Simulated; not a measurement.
# Charge state −1 of Al_Si in Si (Fd-3m), part 2 of 2

How does the lattice of Si (Fd-3m) respond to Al_Si at charge −1, and which states lie at the filling edge? The model is a cell of 64 host atoms with 1 Si taken out and 1 Al put in.

Plane-wave PAW DFT, PBE; relaxation and single points of a defect supercell at fixed charge in a uniform background.

So far: The structure; Geometry, PBE.

### Step 3. Single point

Level of this step: plane-wave PAW DFT, PBE; single point of a charged defect supercell on the structure relaxed with PBE; PAW set soft_1.

The relaxed structure is kept and the sampling changed to a 2×2×2 shifted mesh. This run also reports how far each state near the gap is spread.

The sampling is now a 2×2×2 shifted mesh.

qm1.point/input.yaml reads:

```yaml
crystal:
  checkpoint: "../qm1.relax_smeared.run"
  host: checkpoint
total_charge: -1
basis:
  ecutwfc: 420
  xc_grid: 2
hamiltonian:
  xc: pbe
  pseudopotentials: { kind: paw, paw: { folder: soft_1 } }
kpoints:
  mp_grid: { grid: [2, 2, 2], shift: [0.5, 0.5, 0.5] }
scf:
  occupations: { method: fermi_dirac, width: 0.01 }
  max_iter: 100
output:
  forces: true
  eigenvalues: true
  charged_corrections:
    epsilon: 12.98
    static_epsilon: 12.98
    defect_position: [0.5, 0.5, 0.5]
  eigenstates: { localisation: true }
  populations: true
  band_densities: [{ bands: [v1, v1] }, { bands: [c1, c1] }]
  write_density: true
  write_potential: true
  volumetric_format: npy
checkpoint:
  read: "../qm1.relax_smeared.run"
  write: "../qm1.point.run"
  compress: false
  write_wavefunctions: false
  write_every: 100000
```

Started as:

```sh
> dft run input.yaml --threads 4 --pin off --max-ram 7536MiB --backend cpu --events-out ev --progress --plain --runs-dir out
```

Numbers of over 12 decimals in the logs are rounded to 6 here.

Output:

```text
[...]
crystal.checkpoint: the structure is that of <dir>, a `relax` run, at its step 4: its result, under pbe at a charge of -1 e; 64 atoms read, 0 with a starting moment; crystal.structure_sha256 for this input is
[...]
Crystal: 64 atoms, lattice volume = 1309.010 Å³
Basis set: ecut = 420 eV, 25677 PW (Γ), exchange–correlation on 150×150×150 points (8 copies of the dense FFT grid, shifted against one another)
Bands: 192, of which v1, the nominal top of the filled ones, is band 128 counted from 1 (127 counted from 0)
Symmetry: 1 space group operations
[...]
k-points: 4 of 8 (time reversal used)
[...]
SCF iter   7: F=-40586.663034 eV  HF=-40586.663034 eV  |F-HF|=1.92e-8  |Δ(HF+E_count)|=   3.09e-7  Δρ=7.22e-7  dr2=7.92e-9  ethr=3.91e-11  ⟨swp⟩=25.2  Hψ=7084  notcnv=0
SCF 1 converged in 7 iterations: F = -40586.663034 eV  dr2 = 7.92e-9
[...]
SCF converged after 7 iterations
Free energy (F): -40586.663034 eV
[...]
Internal energy: -40586.663034 eV  (E = F + TS)
E sigma→0 (E₀):  -40586.663034 eV
Fermi energy:    6.353097 eV
[...]
--- Forces (eV/Å), atoms counted from 1 ---
  atom   1  Si     0.00129283     0.00074160     0.00032248
  atom   2  Si    -0.00593264     0.00222541     0.00186961
  [... 9 atoms left out ...]
  atom  12  Si    -0.00061180     0.00351324    -0.00719573
  [... 3 atoms left out ...]
  atom  16  Si     0.01595520     0.01804368    -0.01815333
  [... 6 atoms left out ...]
  atom  23  Si     0.01633494    -0.01162642     0.02070790
  [... 3 atoms left out ...]
  atom  27  Si     0.00341119     0.00400814    -0.00255035
  atom  28  Si    -0.00129723    -0.00126887     0.00662894
  [... 9 atoms left out ...]
  atom  38  Si    -0.01663797     0.02235869     0.01475262
  [... 3 atoms left out ...]
  atom  42  Si     0.00867760     0.00132467    -0.00376550
  [... 14 atoms left out ...]
  atom  57  Al    -0.00318916     0.00025963     0.00073664
  [... 1 atom left out ...]
  atom  59  Si     0.00068307    -0.00593364     0.00158309
  [... 1 atom left out ...]
  atom  61  Si    -0.01514617    -0.01878683    -0.01646967
  [... 3 atoms left out ...]
  max |Σ_I F_I| component: 4.64e-7 eV/Å
--- Charged-cell corrections in eV (Makov–Payne, q = -1.000 e, ε = 12.980) ---
[...]
E_corr1          = +0.143870  (monopole, q²α_M/2εL)
[...]
--- Band table (eV) ---
[...]
[... further k-points left out ...]
--- Löwdin populations: 64 sites ---
  site symbol       q [e]
     0     Si      3.9750
     1     Si      3.9737
  [... 9 atoms left out ...]
    11     Si      3.9643
  [... 3 atoms left out ...]
    15     Si      4.0939
  [... 6 atoms left out ...]
    22     Si      4.0939
  [... 3 atoms left out ...]
    26     Si      3.9644
    27     Si      3.9644
  [... 9 atoms left out ...]
    37     Si      4.0941
  [... 3 atoms left out ...]
    41     Si      3.9643
  [... 14 atoms left out ...]
    56     Al      2.8839
  [... 1 atom left out ...]
    58     Si      3.9643
  [... 1 atom left out ...]
    60     Si      4.0940
  [... 3 atoms left out ...]
  spilling = 0.009293 (of n_electrons = 256.000000)
--- Band densities, each state counted as filled ---
  window                                       electrons  max residual (eV)  cut levels
  bands: [v1, v1]                               2.000000             3.4e-9           4
  bands: [c1, c1]                               2.000000             4.9e-4           4
```

It took 55 s on 4 threads of Arm Neoverse V2, shared host; peak memory 4.3 GiB; 3.6 min of CPU time.

Under PBE at a 2×2×2 shifted mesh the largest force component on this structure is 0.02 eV/Å.

States next to the filling edge at the first k-point, on the run's own zero (eigenstates.tsv). The participation number counts the atoms that a state is spread over, of 64; bands count from 0.

| spin | band | energy (eV) | occupation | participation | largest share on | share |
| --- | --- | --- | --- | --- | --- | --- |
| both | 122 | 5.061 | 2.00 | 15.1 | Si61 | 0.19 |
| both | 123 | 5.192 | 2.00 | 55.2 | Si27 | 0.02 |
| both | 124 | 5.367 | 2.00 | 47.1 | Al57 | 0.05 |
| both | 125 | 5.367 | 2.00 | 47.1 | Al57 | 0.05 |
| both | 126 | 5.809 | 2.00 | 40.8 | Si23 | 0.08 |
| both | 127 | 5.809 | 2.00 | 40.7 | Si38 | 0.07 |
| both | 128 | 6.898 | 0.00 | 62.7 | Si30 | 0.02 |
| both | 129 | 6.898 | 0.00 | 62.7 | Si52 | 0.02 |
| both | 130 | 6.923 | 0.00 | 62.1 | Si5 | 0.02 |
| both | 131 | 7.349 | 0.00 | 63.0 | Si7 | 0.02 |
| both | 132 | 7.349 | 0.00 | 63.0 | Si8 | 0.02 |

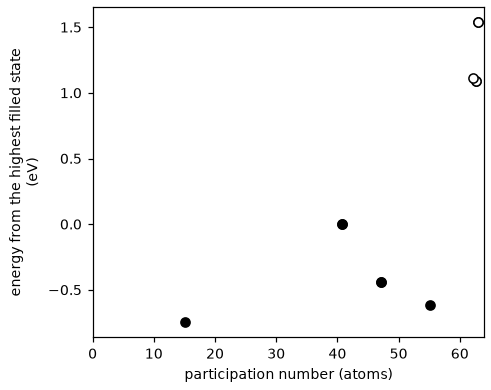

States next to the filling edge at the first k-point: energy against spread. Filled marks are occupied, open marks empty.

Under PBE at the first k-point of a 2×2×2 shifted mesh, the highest filled state is spread over 41 of 64 atoms, and the lowest empty one, 1.09 eV above it, is spread over 63 of 64 atoms.

Valence electrons by atom (Löwdin), nearest atoms first, with the excess over far atoms of the same element, which can also hold differences between inequivalent host sites (the log counts sites from 0):

| atom | distance from the centre (Å) | electrons | excess |
| --- | --- | --- | --- |
| Al57 | 0.00 | 2.884 | - |
| Si16 | 2.42 | 4.094 | 0.119 |
| Si61 | 2.42 | 4.094 | 0.119 |
| Si23 | 2.42 | 4.094 | 0.119 |
| Si38 | 2.43 | 4.094 | 0.119 |
| Si59 | 3.88 | 3.964 | -0.011 |
| Si28 | 3.88 | 3.964 | -0.011 |
| Si27 | 3.88 | 3.964 | -0.011 |

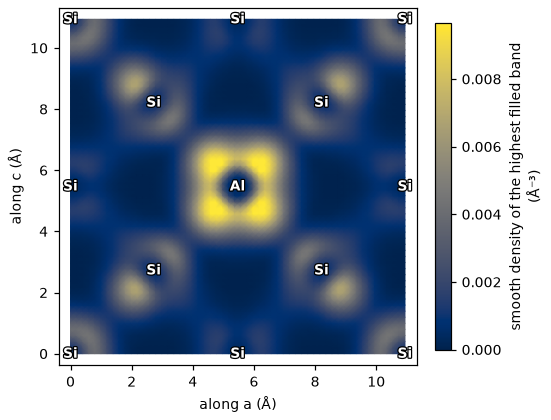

Smooth density of the highest filled band in the ac plane at fractional y = 0.500, through the centre, with atoms of Si and Al within 0.45 Å of it.

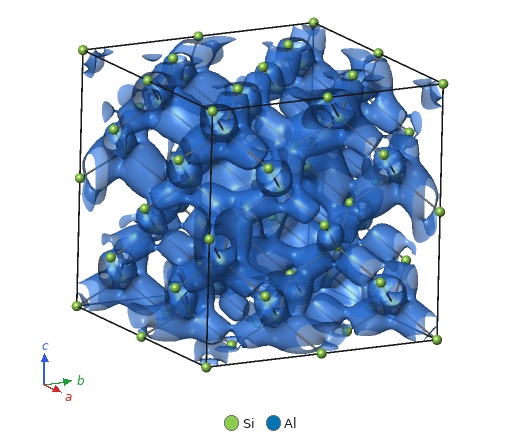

Surface of smooth density of the highest filled band = 0.0018 Å⁻³, which holds about 70 % of the integral of its size. Bonds to atoms that aren't drawn are left out.

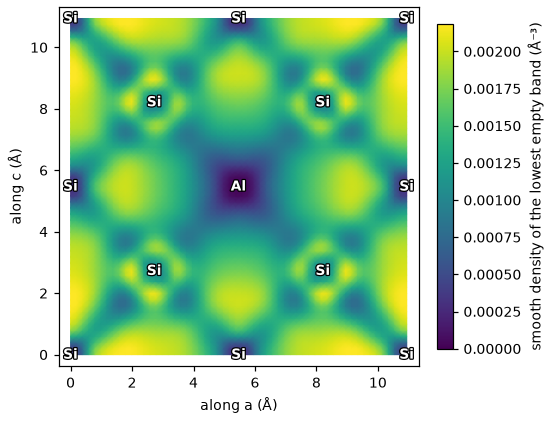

Smooth density of the lowest empty band in the ac plane at fractional y = 0.500, through the centre, with atoms of Si and Al within 0.45 Å of it.

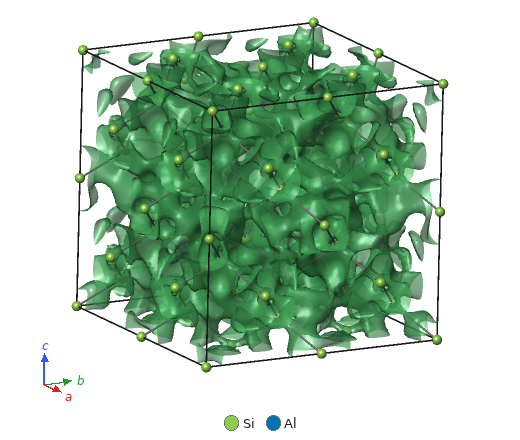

Surface of smooth density of the lowest empty band = 0.0015 Å⁻³, which holds about 70 % of the integral of its size. Bonds to atoms that aren't drawn are left out.

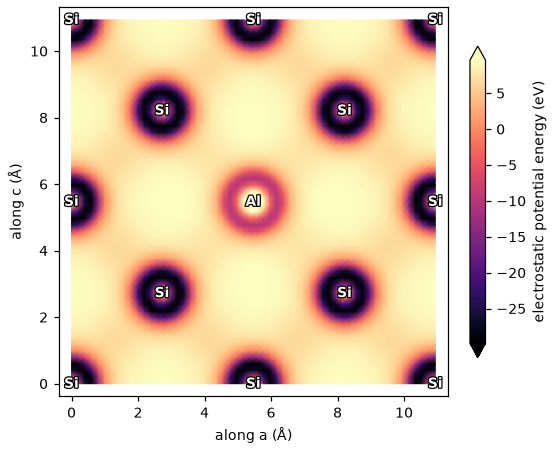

Electrostatic potential energy in the ac plane at fractional y = 0.500, through the centre, with atoms of Si and Al within 0.45 Å of it. With pseudopotentials it is smooth inside the atoms' cores, unlike the true potential.

From the caveats of place-levels on the PBE run of this state at a 2×2×2 shifted mesh, each cut to its opening words:

- charge −1: it parts from the run at its places by a charge that spreads by about 3.6 Å along one vector (1.9 Å or more is wide), by its potential at epsilon 12.98, taken [...]

### Step 4. Summary of results

| Item | Value |
| --- | --- |
| charge | −1 |
| total moment | none, the run has no spin polarisation |
| energy gained in the first finished relaxation of this state as set up | 0.49 eV, from the randomly displaced start |
| largest displacement from the ideal sites | 0.06 Å |
| neighbours of Al57 | Si 2.42, Si 2.42, Si 2.42, Si 2.42, Si 3.88, Si 3.88, Si 3.88, Si 3.88, Si 3.88, Si 3.88, Si 3.88, Si 3.88, Si 3.88, Si 3.88 Å |
| move of Al57 off its site | 0.00 Å |
| highest filled state at the first k-point | spread over 41 of 64 atoms |
| lowest empty state at the first k-point | 1.09 eV above it, spread over 63 of 64 atoms |

**Reading.** At charge −1 the cell relaxes by 0.49 eV from its start (a figure that depends in part on that start) in its first finished relaxation; after the last one (PBE) atoms stand up to 0.06 Å from the ideal sites; at the first k-point the highest filled state is spread over 41 of 64 atoms and the lowest empty one lies 1.09 eV above it. place-levels (PBE) holds charge −1 at 0 μB (lowest) and 2 μB (1.08 eV over the lowest). The energy fell by 0.486 eV from the randomly displaced start; against the sites as typed, Si38 ends farthest off, by 0.06 Å, once the mean shift is taken out. Against a neutral run at the same places, place-levels reads the difference in charge as wide (3.58 Å where it is widest against the cell, wide from 1.89 Å); the carrier so read can be that of either run. Keep in mind: PBE makes the gap too small and tends to spread out bound carriers.

[Logs are printed without paths, hosts, clocks, repeated set-up lines and the standing remarks that a program may print on its own settings, such as how far it seeks lower states.]

[Hosts, paths, dates, database ids (printed as entryN), source tags and the programs' standing remarks are cut or masked in the printed files.]

[A defect's name tells the site on which it was built; relaxed atoms can leave that site.]

[For some hosts the program warned that the k-mesh of the response run may be too coarse for force constants and the static dielectric constant; such warnings are not shown here.]
